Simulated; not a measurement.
# How GaP expands on heating

GaP in the cubic space group F4̄3m, with a = 5.391 Å. Computed with LDA phonons from the program in the quasi-harmonic approximation.

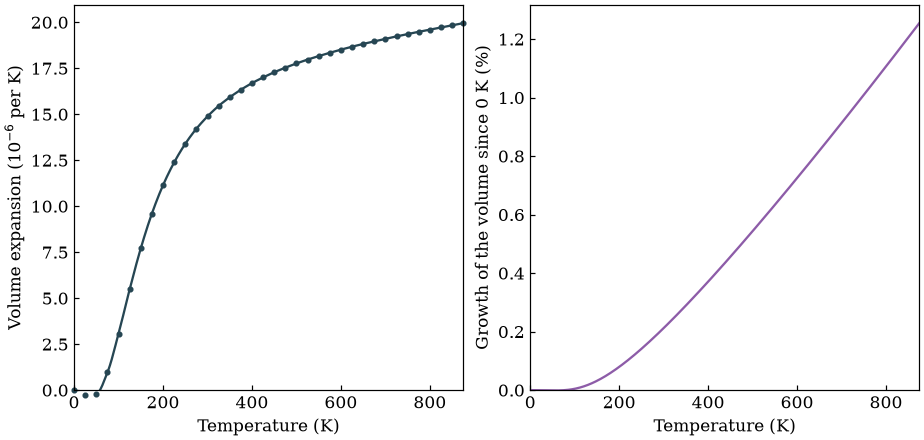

At 300 K the volume grows by 14.9 × 10⁻⁶ per kelvin, which is 5.0 × 10⁻⁶ for a length. From 0 to 875 K the volume grows by 1.26 % in all. The quasi-harmonic approximation behind this lets the phonons depend on the volume and on nothing else, which fails near melting.

Cost of the run (DFPT phonons, LDA, GaP, 2 atoms, k-mesh 8×8×8, cutoff 420 eV, q-mesh 4×4×4): 46 s of wall time on 4 threads of Intel Xeon Platinum 8488C (Sapphire Rapids), shared host.
